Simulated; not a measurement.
## H_i (4-fold void) in YPO4 (I4_1/amd), charge +1

How does the lattice of YPO4 (I4_1/amd) respond to H_i (4-fold void) at charge +1, and which states lie at the filling edge? The model is a cell of 48 host atoms with 1 H put in.

Method: plane-wave PAW DFT, LDA; relaxation and single points of a defect supercell at fixed charge in a uniform background.

**1. The starting structure**

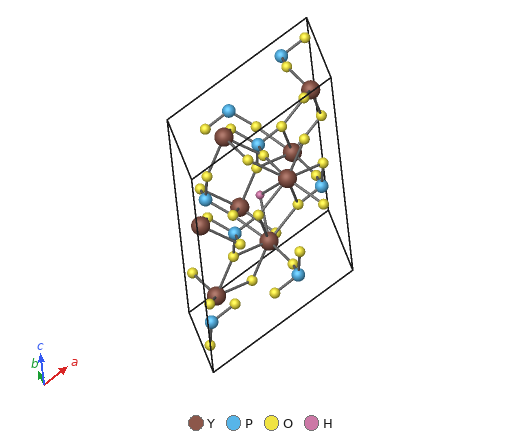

The cell as given, slightly off an axis (yttrium brown, phosphorus blue, oxygen yellow, hydrogen pink).

The cell holds 49 atoms: 8 Y, 8 P, 32 O and 1 H. Its edges and angles: a = 9.052 Å, b = 9.052 Å, c = 9.634 Å, α = 57.9°, β = 57.9°, γ = 64.3°. It derives from YPO4 (space group I4_1/amd). Nearest the centre at fractional (0.839, 0.286, 0.911): H49 at 0.00 Å, O17 at 1.92 Å, O40 at 1.92 Å, O28 at 1.92 Å, O35 at 1.92 Å, Y8 at 2.29 Å, Y1 at 2.29 Å, O44 at 2.73 Å. The cell carries charge +1.

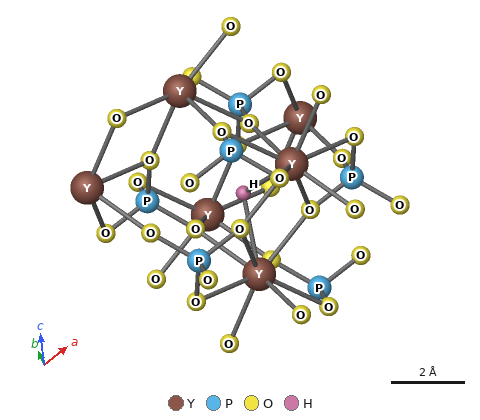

The atoms within 5 Å of the centre.

Coordinates:

```xyz
49
Lattice="0.0000 6.8120 5.9613 6.8120 0.0000 5.9613 6.8120 6.8120 0.0000" Properties=species:S:1:pos:R:3 pbc="T T T"
Y     0.0000    0.0000    0.0000
Y     3.4060    3.4060    2.9807
Y     6.8120    6.8120    5.9613
Y    10.2180   10.2180    8.9420
Y    10.2180    6.8120    4.4710
Y     6.8120    3.4060    7.4517
Y     3.4060    6.8120    4.4710
Y     6.8120   10.2180    7.4517
P     6.8120    3.4060    4.4710
P    10.2180    6.8120    7.4517
P     6.8120   10.2180    4.4710
P     3.4060    6.8120    7.4517
P     3.4060    3.4060    0.0000
P     6.8120    6.8120    2.9807
P     3.4060    3.4060    5.9613
P     6.8120    6.8120    8.9420
O     6.8120    5.6115    2.0204
O    10.2180    9.0175    5.0011
O     6.8120    5.6115    7.9817
O     3.4060    9.0175    5.0011
O    11.4185    6.8120    6.4914
O     1.2005    3.4060    3.5107
O     4.6065    6.8120    6.4914
O     8.0125   10.2180    9.4721
O     5.6115    3.4060    3.5107
O     9.0175    6.8120    6.4914
O    12.4235   10.2180    9.4721
O     2.2055    6.8120    6.4914
O    10.2180    4.6065    5.0011
O     6.8120    8.0125    2.0204
O     3.4060    4.6065    5.0011
O     6.8120    8.0125    7.9817
O     9.0175    3.4060    6.9216
O     5.6115    6.8120    3.9409
O     9.0175   10.2180    6.9216
O     5.6115    6.8120    9.9022
O     3.4060    1.2005    2.4506
O     6.8120    4.6065    5.4312
O    10.2180    8.0125    8.4119
O     6.8120   11.4185    5.4312
O     6.8120    2.2055    5.4312
O     3.4060    5.6115    2.4506
O     6.8120    9.0175    5.4312
O    10.2180   12.4235    8.4119
O     8.0125    6.8120    3.9409
O     4.6065    3.4060    6.9216
O     8.0125    6.8120    9.9022
O     4.6065   10.2180    6.9216
H     8.1507   11.9210    6.7065
```

Known beforehand: the electronic dielectric constant, (3.21, 3.21, 3.63), and the static one, (8.66, 8.66, 9.87), from a response run on this crystal (DFPT, PBEsol) at that run's own cell.

The cell's shortest repeat is 9.1 Å.

**2. Relaxation, LDA**

Random displacements of about 0.05 Å break the site symmetry at the start, so that the relaxation can reach a distorted minimum if there is one. Forces are taken at the zone centre alone. The cell holds 1 electron fewer than the neutral one, with a uniform background that keeps it neutral on the whole.

Input file qp1.relax_smeared/input.yaml:

```yaml
crystal:
  lattice:
    - [0.0, 6.81200322, 5.96132021]
    - [6.81200322, 0.0, 5.96132021]
    - [6.81200322, 6.81200322, 0.0]
  atoms:
    - { symbol: "Y", position: [0.0, 0.0, 0.0] }
    - { symbol: "Y", position: [0.25, 0.25, 0.25] }
    - { symbol: "Y", position: [0.5, 0.5, 0.5] }
    - { symbol: "Y", position: [0.75, 0.75, 0.75] }
    - { symbol: "Y", position: [0.125, 0.625, 0.875] }
    - { symbol: "Y", position: [0.375, 0.875, 0.125] }
    - { symbol: "Y", position: [0.625, 0.125, 0.375] }
    - { symbol: "Y", position: [0.875, 0.375, 0.625] }
    - { symbol: P, position: [0.125, 0.625, 0.375] }
    - { symbol: P, position: [0.375, 0.875, 0.625] }
    - { symbol: P, position: [0.625, 0.125, 0.875] }
    - { symbol: P, position: [0.875, 0.375, 0.125] }
    - { symbol: P, position: [0.0, 0.0, 0.5] }
    - { symbol: P, position: [0.25, 0.25, 0.75] }
    - { symbol: P, position: [0.5, 0.5, 0.0] }
    - { symbol: P, position: [0.75, 0.75, 0.25] }
    - { symbol: O, position: [0.08134623, 0.25757404, 0.74242596] }
    - { symbol: O, position: [0.33134623, 0.50757404, 0.99242596] }
    - { symbol: O, position: [0.58134623, 0.75757404, 0.24242596] }
    - { symbol: O, position: [0.83134623, 0.00757404, 0.49242596] }
    - { symbol: O, position: [0.20634623, 0.88257404, 0.79365377] }
    - { symbol: O, position: [0.45634623, 0.13257404, 0.04365377] }
    - { symbol: O, position: [0.70634623, 0.38257404, 0.29365377] }
    - { symbol: O, position: [0.95634623, 0.63257404, 0.54365377] }
    - { symbol: O, position: [0.13257404, 0.45634623, 0.36742596] }
    - { symbol: O, position: [0.38257404, 0.70634623, 0.61742596] }
    - { symbol: O, position: [0.63257404, 0.95634623, 0.86742596] }
    - { symbol: O, position: [0.88257404, 0.20634623, 0.11742596] }
    - { symbol: O, position: [0.00757404, 0.83134623, 0.66865377] }
    - { symbol: O, position: [0.25757404, 0.08134623, 0.91865377] }
    - { symbol: O, position: [0.50757404, 0.33134623, 0.16865377] }
    - { symbol: O, position: [0.75757404, 0.58134623, 0.41865377] }
    - { symbol: O, position: [0.16865377, 0.99242596, 0.33134623] }
    - { symbol: O, position: [0.41865377, 0.24242596, 0.58134623] }
    - { symbol: O, position: [0.66865377, 0.49242596, 0.83134623] }
    - { symbol: O, position: [0.91865377, 0.74242596, 0.08134623] }
    - { symbol: O, position: [0.04365377, 0.36742596, 0.13257404] }
    - { symbol: O, position: [0.29365377, 0.61742596, 0.38257404] }
    - { symbol: O, position: [0.54365377, 0.86742596, 0.63257404] }
    - { symbol: O, position: [0.79365377, 0.11742596, 0.88257404] }
    - { symbol: O, position: [0.11742596, 0.79365377, 0.20634623] }
    - { symbol: O, position: [0.36742596, 0.04365377, 0.45634623] }
    - { symbol: O, position: [0.61742596, 0.29365377, 0.70634623] }
    - { symbol: O, position: [0.86742596, 0.54365377, 0.95634623] }
    - { symbol: O, position: [0.24242596, 0.41865377, 0.75757404] }
    - { symbol: O, position: [0.49242596, 0.66865377, 0.00757404] }
    - { symbol: O, position: [0.74242596, 0.91865377, 0.25757404] }
    - { symbol: O, position: [0.99242596, 0.16865377, 0.50757404] }
  supercell: [1, 1, 1]
  defects:
    - { interstitial: { symbol: H, position: [0.839241, 0.285759, 0.910759] } }
total_charge: 1
basis:
  ecutwfc: 700
  xc_grid: 2
hamiltonian:
  xc: lda
kpoints:
  mp_grid: { grid: [1, 1, 1] }
scf:
  occupations: { method: fermi_dirac, width: 0.01 }
  max_iter: 100
output:
  forces: true
  charged_corrections: { epsilon: [3.21, 3.21, 3.63], static_epsilon: [8.66, 8.66, 9.87] }
relax:
  f_tol: 0.01
  max_steps: 80
  random_displacement: { amplitude: 0.05, seed: 7 }
checkpoint:
  write: "../qp1.relax_smeared.run"
  compress: false
  write_wavefunctions: true
  write_every: 100000
```

The run is started by

```bash
> dft run input.yaml --threads 4 --pin off --max-ram 7536MiB --backend cpu --events-out ev --progress --plain --runs-dir out
```

Numbers of over 12 decimals in the logs are rounded to 6 here.

The log of the run:

```text
[... repeated set-up lines and file paths are left out, and long positions are rounded to six places ...]
Engine: dft, x86_64-unknown-linux-gnu
Pseudopotentials: kind: paw
Pseudopotential: Y, paw, valence charge 11, recommended cutoff 420 eV (normal), Y.paw
Pseudopotential: P, paw, valence charge 5, recommended cutoff 420 eV (normal), P.paw
Pseudopotential: O, paw, valence charge 6, recommended cutoff 420 eV (normal), O.paw
Pseudopotential: H, paw, valence charge 1, recommended cutoff 420 eV (normal), H.paw
Functional definition: SPW92
  exchange = slater_x
  correlation = pw_c
Crystal: 49 atoms, lattice volume = 553.251 Å³
Basis set: ecut = 700 eV, 23257 PW (Γ), exchange–correlation on 160×160×180 points (8 copies of the dense FFT grid, shifted against one another)
Bands: 209, of which v1, the nominal top of the filled ones, is band 160 counted from 1 (159 counted from 0)
Symmetry: 1 space group operations
k-points: 1
Non-local potential: Y, projectors of the file, l = 0: 3, l = 1: 2, l = 2: 2, l = 3: 1
Non-local potential: P, projectors of the file, l = 0: 2, l = 1: 2, l = 2: 2
Non-local potential: O, projectors of the file, l = 0: 2, l = 1: 2, l = 2: 1
Non-local potential: H, projectors of the file, l = 0: 2, l = 1: 1
PAW form: soft (Blöchl's): semilocal exchange-correlation on the pseudo side does not see the compensation charge
PAW frozen core: Y, regenerated for the run's functional, and the local potential with it (the file was generated under x = pbe(κ = 0.804, μ = 0.219515), c = pbe(β = 0.066725))
PAW frozen core: P, regenerated for the run's functional, and the local potential with it (the file was generated under x = pbe(κ = 0.804, μ = 0.219515), c = pbe(β = 0.066725))
PAW frozen core: O, regenerated for the run's functional, and the local potential with it (the file was generated under x = pbe(κ = 0.804, μ = 0.219515), c = pbe(β = 0.066725))
PAW one-centre angular grid: Y, 590 points (default); XC on 64 Gauss nodes
PAW one-centre angular grid: P, 110 points (default); XC on 64 Gauss nodes
PAW one-centre angular grid: O, 110 points (default); XC on 64 Gauss nodes
PAW one-centre angular grid: H, 110 points (default); XC on 64 Gauss nodes
Initial density: superposition of atomic densities (neutral atoms scaled as one to the charged cell's electrons: chi_scale 0, normalization atom), corrected by the library's trained network
Initial wavefunctions: pseudopotential atomic-orbital guess
Functional: x = slater, c = lda
SCF iter   1: F=—  HF=-53632.291642 eV  |F-HF|=—  |Δ(HF+E_count)|=         —  Δρ=1.60e-2  dr2=1.98e0  ethr=1.77e-3  ⟨swp⟩=6.0  Hψ=970  notcnv=0  defer=38
preconditioner: auto → Resta (q_TF=auto, 2.490 Å⁻¹)  ε∞=3.7  [insulator: Δε(μ)=2.852 eV  Ē_g=16.681 eV  σ=0.010 eV  W_gap=1.00  n_scr=152 (ndim 8)  ℏωp=27.5 eV  f_vac=0.028  D(μ)=0.00/eV (n_scr^D=0)  ε∞_Penn≈3.7]
SCF iter   2: F=—  HF=-53631.753123 eV  |F-HF|=—  |Δ(HF+E_count)|=   5.39e-1  Δρ=6.91e-3  dr2=3.43e-1  ethr=6.19e-4  ⟨swp⟩=3.0  Hψ=298  notcnv=0  defer=42
SCF iter   3: F=—  HF=-53631.642688 eV  |F-HF|=—  |Δ(HF+E_count)|=   1.10e-1  Δρ=2.91e-3  dr2=5.05e-2  ethr=1.07e-4  ⟨swp⟩=4.0  Hψ=278  notcnv=0  defer=42
SCF iter   4: F=—  HF=-53631.627878 eV  |F-HF|=—  |Δ(HF+E_count)|=   1.48e-2  Δρ=1.00e-3  dr2=4.57e-3  ethr=1.58e-5  ⟨swp⟩=3.0  Hψ=300  notcnv=0  defer=42
SCF iter   5: F=—  HF=-53631.626970 eV  |F-HF|=—  |Δ(HF+E_count)|=   9.08e-4  Δρ=6.74e-4  dr2=2.12e-3  ethr=1.43e-6  ⟨swp⟩=2.0  Hψ=326  notcnv=0  defer=42
SCF iter   6: F=—  HF=-53631.627191 eV  |F-HF|=—  |Δ(HF+E_count)|=   2.21e-4  Δρ=1.38e-4  dr2=9.12e-5  ethr=6.63e-7  ⟨swp⟩=2.0  Hψ=330  notcnv=0  defer=42
SCF iter   7: F=—  HF=-53631.627183 eV  |F-HF|=—  |Δ(HF+E_count)|=   8.30e-6  Δρ=6.41e-5  dr2=1.91e-5  ethr=2.85e-8  ⟨swp⟩=2.0  Hψ=287  notcnv=0  defer=42
SCF iter   8: F=-53631.627179 eV  HF=-53631.627180 eV  |F-HF|=1.17e-6  |Δ(HF+E_count)|=   3.29e-6  Δρ=2.05e-5  dr2=2.16e-6  ethr=7.81e-10  ⟨swp⟩=3.0  Hψ=780  notcnv=0
SCF 1 converged in 8 iterations: F = -53631.627179 eV  dr2 = 2.16e-6
  greatest PAW one-centre occupation: 0.993 electrons in one spin orbital (limit 2), on the Y atom at site 4 (counted from 0), in its partial waves of l = 0
relax step   1: F+E_penalty+E_count = -53631.62717862 eV  Δ(F+E_penalty+E_count) = +0.000e0 eV  max|allowed force component| = 4.718e0 eV/Å  Δτ_max = 0.0000 Å  (8 SCF iters, dr2 threshold 2.50e-6 eV, accepted)
[... the SCF cycles and remarks between the steps are left out from here to the last step ...]
relax step   2: F+E_penalty+E_count = -53633.68746531 eV  Δ(F+E_penalty+E_count) = -2.060e0 eV  max|allowed force component| = 2.896e0 eV/Å  Δτ_max = 0.1979 Å  (6 SCF iters, dr2 threshold 1.00e-4 eV, accepted)
relax step   3: F+E_penalty+E_count = -53634.91733240 eV  Δ(F+E_penalty+E_count) = -1.230e0 eV  max|allowed force component| = 1.566e0 eV/Å  Δτ_max = 0.1959 Å  (6 SCF iters, dr2 threshold 1.00e-4 eV, accepted)
relax step   4: F+E_penalty+E_count = -53635.63258589 eV  Δ(F+E_penalty+E_count) = -7.153e-1 eV  max|allowed force component| = 1.208e0 eV/Å  Δτ_max = 0.1951 Å  (6 SCF iters, dr2 threshold 1.00e-4 eV, accepted)
relax step   5: F+E_penalty+E_count = -53636.00420966 eV  Δ(F+E_penalty+E_count) = -3.716e-1 eV  max|allowed force component| = 8.820e-1 eV/Å  Δτ_max = 0.1951 Å  (6 SCF iters, dr2 threshold 1.00e-4 eV, accepted)
relax step   6: F+E_penalty+E_count = -53636.18186302 eV  Δ(F+E_penalty+E_count) = -1.777e-1 eV  max|allowed force component| = 5.183e-1 eV/Å  Δτ_max = 0.2000 Å  (6 SCF iters, dr2 threshold 1.00e-4 eV, accepted)
relax step   7: F+E_penalty+E_count = -53636.23853858 eV  Δ(F+E_penalty+E_count) = -5.668e-2 eV  max|allowed force component| = 3.116e-1 eV/Å  Δτ_max = 0.0767 Å  (5 SCF iters, dr2 threshold 9.28e-5 eV, accepted)
relax step   8: F+E_penalty+E_count = -53636.24671849 eV  Δ(F+E_penalty+E_count) = -8.180e-3 eV  max|allowed force component| = 2.317e-1 eV/Å  Δτ_max = 0.0391 Å  (4 SCF iters, dr2 threshold 3.35e-5 eV, accepted)
relax step   9: F+E_penalty+E_count = -53636.24596851 eV  Δ(F+E_penalty+E_count) = +7.500e-4 eV  max|allowed force component| = 3.341e-1 eV/Å  Δτ_max = 0.0215 Å  (4 SCF iters, dr2 threshold 1.94e-5 eV, rejected (line search))
relax step  10: F+E_penalty+E_count = -53636.24925401 eV  Δ(F+E_penalty+E_count) = -2.536e-3 eV  max|allowed force component| = 7.559e-2 eV/Å  Δτ_max = 0.0108 Å  (6 SCF iters, accepted)
relax step  11: F+E_penalty+E_count = -53636.24988263 eV  Δ(F+E_penalty+E_count) = -6.286e-4 eV  max|allowed force component| = 1.835e-2 eV/Å  Δτ_max = 0.0080 Å  (5 SCF iters, dr2 threshold 6.08e-7 eV, accepted)
relax step  12: F+E_penalty+E_count = -53636.24993577 eV  Δ(F+E_penalty+E_count) = -5.313e-5 eV  max|allowed force component| = 1.231e-2 eV/Å  Δτ_max = 0.0068 Å  (5 SCF iters, accepted)
SCF iter   1: F=—  HF=-53636.249256 eV  |F-HF|=—  |Δ(HF+E_count)|=         —  Δρ=1.25e-4  dr2=3.82e-5  ethr=7.95e-8  ⟨swp⟩=5.0  Hψ=535  notcnv=0  defer=43
SCF iter   2: F=—  HF=-53636.249961 eV  |F-HF|=—  |Δ(HF+E_count)|=   7.05e-4  Δρ=6.62e-5  dr2=1.06e-5  ethr=1.20e-8  ⟨swp⟩=1.0  Hψ=241  notcnv=0  defer=43
SCF iter   3: F=—  HF=-53636.249959 eV  |F-HF|=—  |Δ(HF+E_count)|=   2.45e-6  Δρ=2.04e-5  dr2=1.70e-6  ethr=3.31e-9  ⟨swp⟩=2.0  Hψ=262  notcnv=0  defer=43
SCF iter   4: F=-53636.249958 eV  HF=-53636.249958 eV  |F-HF|=1.33e-8  |Δ(HF+E_count)|=   4.14e-7  Δρ=3.71e-6  dr2=6.00e-8  ethr=3.13e-11  ⟨swp⟩=4.0  Hψ=880  notcnv=0
SCF 13 converged in 4 iterations: F = -53636.249958 eV  dr2 = 6.00e-8
relax step  13: F+E_penalty+E_count = -53636.24995828 eV  Δ(F+E_penalty+E_count) = -2.251e-5 eV  max|allowed force component| = 3.157e-3 eV/Å  Δτ_max = 0.0014 Å  (4 SCF iters, accepted)
NSCF: frozen V_eff on 1 k-points
the band table was solved once a step of the walk had ended and its energy, with any forces and stress, was formed, with the checks that follow a solve (961 applications of the Hamiltonian). They found nothing against the state; [...]
SCF converged after 4 iterations
Free energy (F): -53636.249958 eV
Harris-Foulkes:  -53636.249958 eV  (|F-HF|=1.33e-8)
Internal energy: -53636.249958 eV  (E = F + TS)
E sigma→0 (E₀):  -53636.249958 eV
Fermi energy:    9.854942 eV
--- Per-component energies (eV) ---
  E_band       = -1132.034044
  E_kinetic    = 8749.308184
  E_local      = -16665.032689  (includes V_loc(G=0)·N_el)
  E_nonlocal   = 2290.465534
  E_hartree    = 5664.225398
  E_xc         = -4224.488724
  E_vxc        = -5113.398727  (∫ρ·V_xc dr)
  E_paw        = -30845.036825  (= ΣΔE_a)
  E_vpaw       = -1721.835404  (= ΣTr[D̂ρ^β])
  E_aug_tail   = 0.007719  (compensation charges beyond the density's cutoff)
  E_ewald      = -18612.375543
  E_core_change = 6.676986  (= ΣΔE_core)
  E_smearing   = -0.000000  (= −TS)
  E_closure    = -0.000000  (closes the sum)
  E_deformation_potential = 16.977077  (in the stress; not in F)
  Σ components = -53636.249958   (vs F -53636.249958, Δ=0.00e0)
--- Forces (eV/Å), atoms counted from 1 ---
  atom   1  Y      0.00065644    -0.00156808    -0.00043024
  atom   2  Y     -0.00149503     0.00099068     0.00012249
  [... 5 atoms left out ...]
  atom   8  Y     -0.00268153    -0.00047230    -0.00149377
  [... 3 atoms left out ...]
  atom  12  P     -0.00068051    -0.00027412    -0.00036138
  [... 4 atoms left out ...]
  atom  17  O     -0.00130440    -0.00054548     0.00107727
  [... 10 atoms left out ...]
  atom  28  O     -0.00147525    -0.00238011     0.00089171
  [... 2 atoms left out ...]
  atom  31  O     -0.00006762     0.00043285     0.00054359
  [... 3 atoms left out ...]
  atom  35  O      0.00119631     0.00285204     0.00049766
  [... 4 atoms left out ...]
  atom  40  O      0.00018612    -0.00120691     0.00039384
  [... 3 atoms left out ...]
  atom  44  O      0.00065266    -0.00040443    -0.00125825
  [... 4 atoms left out ...]
  atom  49  H     -0.00025692     0.00266626    -0.00019900
  max |Σ_I F_I| component: 1.30e-4 eV/Å
--- Charged-cell corrections in eV (Makov–Payne, q = +1.000 e, ε = [8.660, 8.660, 9.870]) ---
  F (periodic)     = -53636.249958  (uncorrected; the corrections below are reported, never added to it)
  E_corr1          = +0.280005  (monopole, q²α_M/2ε̄L, of the cell on which ε is isotropic)
  F Makov-Payne    = -53635.969953  (F + E_corr1; no measured alignment; for a localised charge, not one spread in a band: unchecked)
  no potential alignment in this run, which stands beside a crystal: run the host's input off dft write-host-input, and read the two finished runs by dft place-levels (neither reads a slab, a wire or a sheet, whose cell leaves a vacuum)
--- Band table (eV) ---
  k-point 0: bands = ["-32.5945", "-32.5061", "-32.4865", "-32.4402", [... 201 left out ...] "16.5967", "16.6735", "16.7261", "16.7493"]
--- Relaxed structure (13 steps of the walk, 12 accepted, 0 SCFs on fresh bases) ---
  F+E_penalty+E_count = -53636.24995828 eV   max|allowed force component| = 3.157e-3 eV/Å
  atoms:
    - { symbol: Y, position: [0.007387, -0.010969, -0.004105] }
    - { symbol: Y, position: [0.250057, 0.248340, 0.248577] }
    [... 5 atoms left out ...]
    - { symbol: Y, position: [0.877594, 0.372737, 0.620330] }
    [... 3 atoms left out ...]
    - { symbol: P, position: [0.867664, 0.393024, 0.121670] }
    [... 4 atoms left out ...]
    - { symbol: O, position: [0.083188, 0.251892, 0.739752] }
    [... 10 atoms left out ...]
    - { symbol: O, position: [0.858050, 0.246495, 0.078179] }
    [... 2 atoms left out ...]
    - { symbol: O, position: [0.495612, 0.336198, 0.181378] }
    [... 3 atoms left out ...]
    - { symbol: O, position: [0.687409, 0.467288, 0.856887] }
    [... 4 atoms left out ...]
    - { symbol: O, position: [0.798329, 0.112758, 0.879473] }
    [... 3 atoms left out ...]
    - { symbol: O, position: [0.855353, 0.566373, 0.962363] }
    [... 4 atoms left out ...]
    - { symbol: H, position: [0.798275, 0.321676, 0.986509] }
```

The job ended after 51 s (4 threads of Intel Xeon Platinum 8375C at 2.90GHz (Ice Lake), shared host; peak memory 1.3 GiB; 2.9 min of CPU time).

(Continued in part 2 of 2.)

[Logs are printed without paths, hosts, clocks, repeated set-up lines and the standing remarks that a program may print on its own settings, such as how far it seeks lower states.]

[Hosts, paths, dates, database ids (printed as entryN), source tags and the programs' standing remarks are cut or masked in the printed files.]

[A defect's name tells the site on which it was built; relaxed atoms can leave that site.]

[For some hosts the program warned that the k-mesh of the response run may be too coarse for force constants and the static dielectric constant; such warnings are not shown here.]
